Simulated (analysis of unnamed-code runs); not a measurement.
# Charge states of O_i in HfO₂

An O interstitial, placed in a void with 6 neighbours (O_i) in HfO₂ (P2₁/c), in a supercell of 96 atoms. The total energies were computed with PBEsol in SIESTA. Formation energies are given with chemical potentials of the pure elements. For O this is the O-rich limit, where the defect costs the least; under Hf-rich conditions every energy is 5.53 eV higher. The solid line is the lowest formation energy, dotted lines continue each charge state, and the slope is the charge.

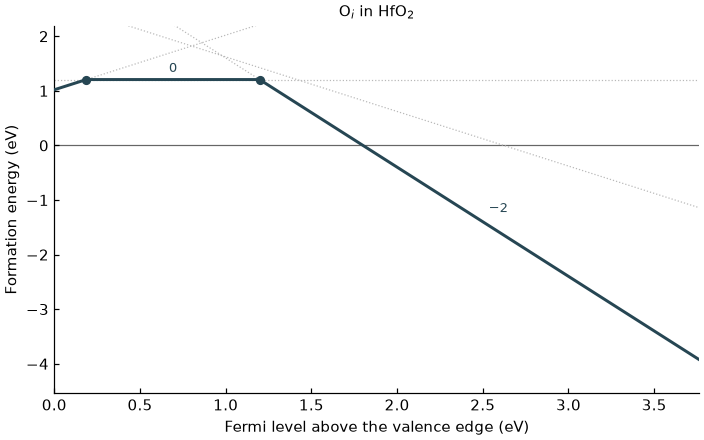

## Questions

1. Which charge state is the lowest with the Fermi level 2.3 eV above the valence edge, and what does the defect cost there?
2. Where is the level ε(0/−2)?
3. Does it act as a donor or an acceptor when the Fermi level is in the middle of the gap?

## Answers

1. −2, at −1.00 eV.
2. 1.20 eV above the valence edge, which is 2.57 eV below the conduction edge.
3. As an acceptor: it is negatively charged.

Levels within about 0.2 eV of a band edge can't be told from shallow ones in a cell of 96 atoms. Where a line runs below zero the crystal would take up the defect until the Fermi level has moved. Charge states from +1 to −2 were run. Only this site was run; in some charge states another one may be lower. Charged states carry corrections for the periodic images and the potential's zero, of up to 0.27 eV. PBEsol gives a gap of 3.76 eV, probably less than the measured one, and it can misplace deep levels by an eV or more.

Measured cost of this study's runs, whether or not they are used above (SIESTA, basis DZP), all on 4 MPI ranks of AMD EPYC 7R43 (Zen 3), shared host:

| run | level | formula | atoms | charge | runs | wall time |
| --- | --- | --- | --- | --- | --- | --- |
| SCF | PBEsol | HfO2 | 12 | 0 | 2 | 40 to 57 s each |
| SCF | PBEsol | HfO2 | 96 | 0 | 2 | 4.1 to 5.5 min each |
| relaxation | PBEsol | Hf32O65 | 97 | 0 | 1 | 48 min |
| relaxation | PBEsol | Hf32O65 | 97 | -2 | 1 | 61 min |
| relaxation | PBEsol, spin-polarised | Hf32O65 | 97 | 0 | 1 | 87 min |
| relaxation | PBEsol, spin-polarised | Hf32O65 | 97 | -1 | 1 | 1.5 h |
| relaxation | PBEsol, spin-polarised | Hf32O65 | 97 | +1 | 1 | 1.5 h |
| SCF | PBEsol | Hf32O65 | 97 | 0 | 1 | 6 min |
| SCF | PBEsol | Hf32O65 | 97 | -2 | 1 | 6.8 min |
| SCF | PBEsol, spin-polarised | Hf32O65 | 97 | -1 | 1 | 15 min |
| SCF | PBEsol, spin-polarised | Hf32O65 | 97 | 0 | 1 | 17 min |
| SCF | PBEsol, spin-polarised | Hf32O65 | 97 | +1 | 1 | 18 min |
